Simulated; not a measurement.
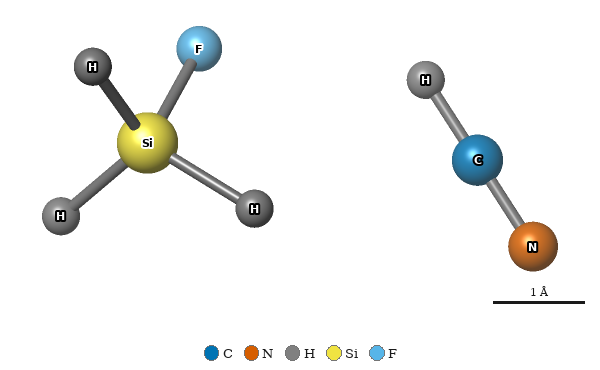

**Figure 1.** The input geometry (ball-and-stick view, seen at a tilt). Bond lengths as drawn: C–H 1.06 Å, C–N 1.14 Å, F–Si 1.61 Å and H–Si 1.45 Å.

Run report: CH$_{4}$FNSi, geometry relaxation (part 1 of 2)

The run: geometry relaxation of CH$_{4}$FNSi. Method and program: RKS PBE-D4/def2-SVP.

### Input
```yaml
crystal:
  periodic: [false, false, false]
  atoms:
    - {symbol: C, position_ang: [0.020800, 0.086700, -2.355900]}
    - {symbol: N, position_ang: [0.556600, -0.702300, -2.978800]}
    - {symbol: H, position_ang: [-0.484700, 0.817400, -1.779500]}
    - {symbol: Si, position_ang: [0.053900, -0.099500, 1.476100]}
    - {symbol: F, position_ang: [-1.041500, 0.785200, 0.687100]}
    - {symbol: H, position_ang: [0.629500, 0.807800, 2.455700]}
    - {symbol: H, position_ang: [0.987700, -0.514400, 0.443300]}
    - {symbol: H, position_ang: [-0.722400, -1.180700, 2.051900]}
basis:
  gaussian: {orbitals: def2-SVP}
hamiltonian: {xc: pbe, dispersion: d4}
relax: {f_tol: 0.03, max_steps: 250}
```

Run on 4 threads of Arm Neoverse V1, 23 GiB of memory available, shared host.

Run as:
```bash
dft run in.yaml --threads 4 --pin off --events-out ev --progress --plain --max-ram 9574MiB
```

### The program's output
```
Functional definition: PBE
  name "PBE"
  cite "Perdew, Burke & Ernzerhof, Phys. Rev. Lett. 77, 3865 (1996) doi:10.1103/PhysRevLett.77.3865"
  parent pbe
  parameter kappa = 0.804
  parameter beta = 0.06672455060314922
  exchange = pbe_x(kappa = kappa, mu = beta*pi^2/3)
  correlation = pbe_c(beta = beta)
906 factors; their error is unknown
mean field evaluation 1: about -13165.0601 eV, gradient 4.8e1 eV
mean field evaluation 2: about -13152.6508 eV, gradient 9.1e1 eV
mean field evaluation 4: about -13169.8159 eV, gradient 7.4e0 eV
mean field evaluation 8: about -13169.9098 eV, gradient 2.5e-1 eV
mean field evaluation 16: about -13169.8517 eV, gradient 2.5e-5 eV
mean field -13169.85166725 eV, -483.9831219255 hartree, gradient 2.5e-5 eV, S^2 0.000000; 0 other end points of the search recorded, 0 dependent functions left out
the calculation of the forces begins
reference -13169.85169920 eV, -483.9831230994 hartree; 20, 20 occupied and 60, 60 virtual orbitals, 906 factors
relax step   1: F+E_penalty+E_count = -13169.95016347 eV  Δ(F+E_penalty+E_count) = +0.000e0 eV  max|allowed force component| = 2.515e0 eV/Å  Δτ_max = 0.0000 Å  (26 SCF iters, accepted)
these checks for a lower state are left out or cut short: starts, cluster_reference, orbital_swaps, neighbouring_geometries, increment
906 factors; their error is unknown
mean field -13170.07283713 eV, -483.9912497687 hartree, gradient 9.5e-6 eV, S^2 0.000000; 0 other end points of the search recorded, 0 dependent functions left out
[... from here on the field's lines of each further geometry are left out, up to the last ...]
relax step   2: F+E_penalty+E_count = -13170.17563116 eV  Δ(F+E_penalty+E_count) = -2.255e-1 eV  max|allowed force component| = 6.735e-1 eV/Å  Δτ_max = 0.1930 Å  (28 SCF iters, accepted)
relax step   3: F+E_penalty+E_count = -13170.18574651 eV  Δ(F+E_penalty+E_count) = -1.012e-2 eV  max|allowed force component| = 1.256e0 eV/Å  Δτ_max = 0.1940 Å  (35 SCF iters, accepted)
relax step   4: F+E_penalty+E_count = -13170.20535359 eV  Δ(F+E_penalty+E_count) = -1.961e-2 eV  max|allowed force component| = 8.088e-1 eV/Å  Δτ_max = 0.1414 Å  (28 SCF iters, accepted)
relax step   5: F+E_penalty+E_count = -13170.20525694 eV  Δ(F+E_penalty+E_count) = +9.664e-5 eV  max|allowed force component| = 1.204e0 eV/Å  Δτ_max = 0.0561 Å  (29 SCF iters, rejected (line search))
relax step   6: F+E_penalty+E_count = -13170.21328800 eV  Δ(F+E_penalty+E_count) = -7.934e-3 eV  max|allowed force component| = 5.332e-2 eV/Å  Δτ_max = 0.0275 Å  (30 SCF iters, accepted)
relax step   7: F+E_penalty+E_count = -13170.21755862 eV  Δ(F+E_penalty+E_count) = -4.271e-3 eV  max|allowed force component| = 5.935e-2 eV/Å  Δτ_max = 0.0975 Å  (28 SCF iters, accepted)
relax step   8: F+E_penalty+E_count = -13170.22079759 eV  Δ(F+E_penalty+E_count) = -3.239e-3 eV  max|allowed force component| = 7.180e-2 eV/Å  Δτ_max = 0.0942 Å  (29 SCF iters, accepted)
relax step   9: F+E_penalty+E_count = -13170.22111770 eV  Δ(F+E_penalty+E_count) = -3.201e-4 eV  max|allowed force component| = 6.999e-1 eV/Å  Δτ_max = 0.1953 Å  (35 SCF iters, accepted)
relax step  10: F+E_penalty+E_count = -13170.22486258 eV  Δ(F+E_penalty+E_count) = -3.745e-3 eV  max|allowed force component| = 1.344e-1 eV/Å  Δτ_max = 0.0281 Å  (29 SCF iters, accepted)
relax step  11: F+E_penalty+E_count = -13170.22624615 eV  Δ(F+E_penalty+E_count) = -1.384e-3 eV  max|allowed force component| = 7.277e-3 eV/Å  Δτ_max = 0.0642 Å  (27 SCF iters, accepted)
relax step  12: F+E_penalty+E_count = -13170.22534863 eV  Δ(F+E_penalty+E_count) = +8.975e-4 eV  max|allowed force component| = 6.436e-1 eV/Å  Δτ_max = 0.1744 Å  (27 SCF iters, rejected (line search))
relax step  13: F+E_penalty+E_count = -13170.22736688 eV  Δ(F+E_penalty+E_count) = -1.121e-3 eV  max|allowed force component| = 9.433e-2 eV/Å  Δτ_max = 0.0860 Å  (28 SCF iters, accepted)
relax step  14: F+E_penalty+E_count = -13170.22772245 eV  Δ(F+E_penalty+E_count) = -3.556e-4 eV  max|allowed force component| = 2.980e-1 eV/Å  Δτ_max = 0.0976 Å  (28 SCF iters, accepted)
relax step  15: F+E_penalty+E_count = -13170.22837823 eV  Δ(F+E_penalty+E_count) = -6.558e-4 eV  max|allowed force component| = 1.492e-1 eV/Å  Δτ_max = 0.0149 Å  (29 SCF iters, accepted)
relax step  16: F+E_penalty+E_count = -13170.22879698 eV  Δ(F+E_penalty+E_count) = -4.188e-4 eV  max|allowed force component| = 2.384e-2 eV/Å  Δτ_max = 0.0221 Å  (29 SCF iters, accepted)
relax step  17: F+E_penalty+E_count = -13170.22913664 eV  Δ(F+E_penalty+E_count) = -3.397e-4 eV  max|allowed force component| = 1.484e-2 eV/Å  Δτ_max = 0.0500 Å  (29 SCF iters, accepted)
relax step  18: F+E_penalty+E_count = -13170.22907153 eV  Δ(F+E_penalty+E_count) = +6.511e-5 eV  max|allowed force component| = 1.478e-1 eV/Å  Δτ_max = 0.1135 Å  (28 SCF iters, rejected (line search))
relax step  19: F+E_penalty+E_count = -13170.22936156 eV  Δ(F+E_penalty+E_count) = -2.249e-4 eV  max|allowed force component| = 4.259e-2 eV/Å  Δτ_max = 0.0554 Å  (27 SCF iters, accepted)
relax step  20: F+E_penalty+E_count = -13170.22944082 eV  Δ(F+E_penalty+E_count) = -7.926e-5 eV  max|allowed force component| = 4.090e-2 eV/Å  Δτ_max = 0.0383 Å  (29 SCF iters, accepted)
the calculation of the forces begins
reference -13170.14204566 eV, -483.9937931351 hartree; 20, 20 occupied and 60, 60 virtual orbitals, 906 factors
relax step  21: F+E_penalty+E_count = -13170.22950282 eV  Δ(F+E_penalty+E_count) = -6.199e-5 eV  max|allowed force component| = 2.654e-2 eV/Å  Δτ_max = 0.0172 Å  (29 SCF iters, accepted)
906 factors; their error is unknown
mean field evaluation 160: about -13170.2020 eV, gradient 1.3e-1 eV
```

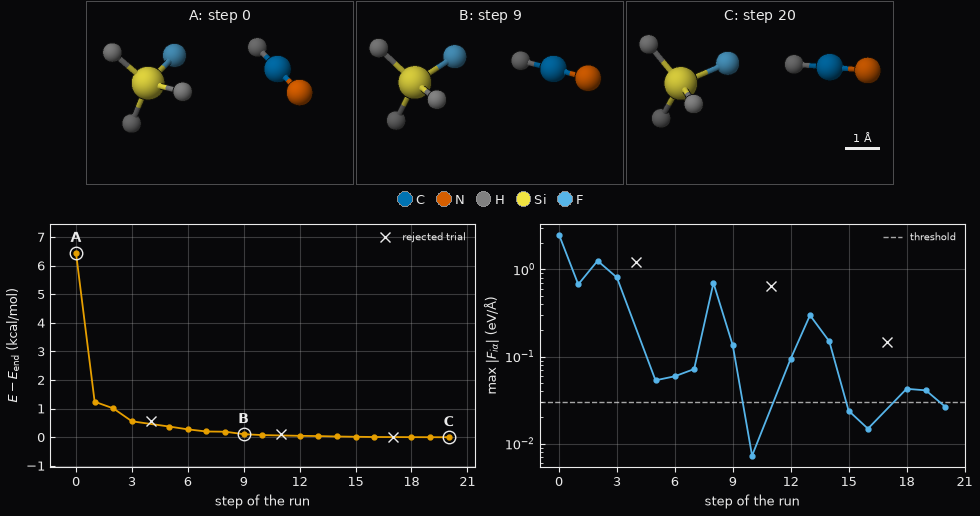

**Figure 2.** Frames of the relaxation (ball-and-stick view, seen at a tilt) above the curves, on which the letters mark them (the first geometry is step 0 here and step 1 in the log).

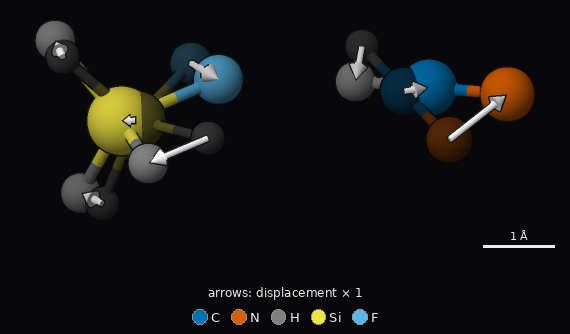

**Figure 3.** Start (faint) and end (solid) with the displacements as white arrows, at true length (ball-and-stick view, seen at a tilt). The two geometries are laid on each other by the best rigid fit. The largest move after the best rigid fit is that of N2, 1.13 Å. By element the largest moves are N 1.13 Å, H 0.98 Å, F 0.65 Å, C 0.38 Å, Si 0.21 Å. Among the contacts that change: Si4–H6 1.454 → 1.498 Å, Si4–F5 1.614 → 1.656 Å, C1–H3 1.059 → 1.094 Å, C1–N2 1.139 → 1.168 Å. Among the angles that change: F5–Si4–H7 104.2° → 107.7°, F5–Si4–H6 104.8° → 107.8°, H6–Si4–H7 113.7° → 111.1°. After 20 geometry steps the energy has fallen by 6.44 kcal/mol. Largest force component: 2.5 eV/Å at the start, 0.027 eV/Å at the end. The line search rejected the trial steps at points 4, 11, 17 (counted from 0) and went back. (Atoms are counted from 1 in the order of the input.)

```
mean field -13170.14201314 eV, -483.9937919399 hartree, gradient 7.2e-6 eV, S^2 0.000000; 1 other end points of the search recorded, 0 dependent functions left out
the calculation of the forces begins
reference -13170.14204566 eV, -483.9937931351 hartree; 20, 20 occupied and 60, 60 virtual orbitals, 906 factors
Total energy: -13170.22953534 eV, -483.9970083215 hartree
Atom 0 at    -0.086502     0.135585    -2.713576 Å, force     0.018180    -0.012106    -0.007078 eV/Å
Atom 1 at     0.185376    -0.060137    -3.832438 Å, force    -0.014683     0.010263     0.026542 eV/Å
Atom 2 at    -0.330837     0.311096    -1.662128 Å, force    -0.003492     0.002009    -0.019516 eV/Å
Atom 3 at     0.068716    -0.097155     1.689181 Å, force     0.003382     0.004053    -0.021535 eV/Å
Atom 4 at    -0.612602     0.492070     0.299341 Å, force     0.007895    -0.008048     0.019992 eV/Å
Atom 5 at     0.422530     1.071469     2.557677 Å, force    -0.004045    -0.004937    -0.002167 eV/Å
Atom 6 at     1.293324    -0.872713     1.303461 Å, force    -0.008225     0.004713     0.003706 eV/Å
Atom 7 at    -0.940106    -0.980013     2.358382 Å, force     0.000989     0.004053     0.000057 eV/Å
Dipole moment:    -0.003689    -0.019575     0.974395 e Å
```

### Trajectory as extended XYZ (Å, eV, eV/Å), 21 frames, from step=1 to step=21
```
8
Properties=species:S:1:pos:R:3:forces:R:3 step=1 energy=-13169.95016
C     0.0208    0.0867   -2.3559   -1.2018   1.7724   1.3057
N     0.5566   -0.7023   -2.9788    1.7198  -2.5148  -1.9558
H    -0.4847    0.8174   -1.7795   -0.5633   0.7476   0.7343
Si    0.0539   -0.0995    1.4761   -0.1733   0.1601  -0.0823
F    -1.0415    0.7852    0.6871   -0.9178   0.8414  -0.8574
H     0.6295    0.8078    2.4557    0.5501   0.3122   0.7239
H     0.9877   -0.5144    0.4433    0.7795  -0.4450  -0.4136
H    -0.7224   -1.1807    2.0519   -0.1931  -0.8740   0.5453
8
Properties=species:S:1:pos:R:3:forces:R:3 step=2 energy=-13170.17563
C    -0.0008    0.0802   -2.2660    0.4144  -0.5261  -0.6735
N     0.5688   -0.6564   -2.9815   -0.3616   0.4797   0.4902
H    -0.5338    0.7558   -1.6033   -0.0802   0.0442   0.1671
Si    0.0217   -0.0655    1.4066    0.3590  -0.2186   0.0907
F    -1.0193    0.8332    0.5214   -0.3708   0.3449  -0.3194
H     0.6396    0.8086    2.4400    0.0562   0.1221   0.1572
H     1.0557   -0.5706    0.4553    0.1076  -0.0796  -0.0231
H    -0.7320   -1.1851    2.0274   -0.1247  -0.1666   0.1108
8
Properties=species:S:1:pos:R:3:forces:R:3 step=3 energy=-13170.18575
C    -0.0182    0.0630   -2.3298    0.6657  -0.7184  -1.0535
N     0.5742   -0.5557   -3.1471   -0.8875   0.9410   1.2565
H    -0.5732    0.6298   -1.5641    0.2092  -0.2190  -0.1977
Si    0.0277   -0.0540    1.4411    0.2605  -0.1782   0.0993
F    -0.9593    0.8632    0.4896   -0.1087   0.0814  -0.0986
H     0.6272    0.8256    2.4985   -0.0428   0.0161  -0.0347
H     1.0986   -0.6166    0.5455   -0.0650   0.0286   0.0653
H    -0.7772   -1.1551    2.0661   -0.0314   0.0484  -0.0366
8
Properties=species:S:1:pos:R:3:forces:R:3 step=4 energy=-13170.20535
C    -0.0183    0.0528   -2.3647    0.3636  -0.3657  -0.6901
N     0.5442   -0.4708   -3.2562   -0.4924   0.4705   0.8088
H    -0.5440    0.5321   -1.5283    0.1150  -0.0898  -0.1119
Si    0.0331   -0.0518    1.4661    0.1109  -0.0942   0.0899
F    -0.9308    0.8550    0.4780   -0.0708   0.0587  -0.1044
H     0.6136    0.8499    2.5131   -0.0131   0.0074  -0.0144
H     1.1087   -0.6422    0.6020   -0.0024   0.0004   0.0275
H    -0.8066   -1.1249    2.0900   -0.0108   0.0127  -0.0054
8
Properties=species:S:1:pos:R:3:forces:R:3 step=5 energy=-13170.20526 accepted=F
C    -0.0215    0.0600   -2.3830   -0.6994   0.6580   1.2039
N     0.5181   -0.4330   -3.2848    0.3901  -0.3623  -0.6790
H    -0.5213    0.5198   -1.5013    0.2983  -0.2866  -0.5373
Si    0.0372   -0.0602    1.4714   -0.0007  -0.0013   0.0541
F    -0.9187    0.8216    0.4455    0.0038  -0.0005  -0.0435
H     0.5991    0.8773    2.4956   -0.0002   0.0022   0.0010
H     1.1251   -0.6754    0.6441    0.0093  -0.0075  -0.0018
H    -0.8180   -1.1098    2.1123   -0.0013  -0.0019   0.0026
```

Cost: the run behind this (8 atoms in its input) needed 14 s (wall time) on 4 threads of Arm Neoverse V1. The machine was shared, and the program was a development build.
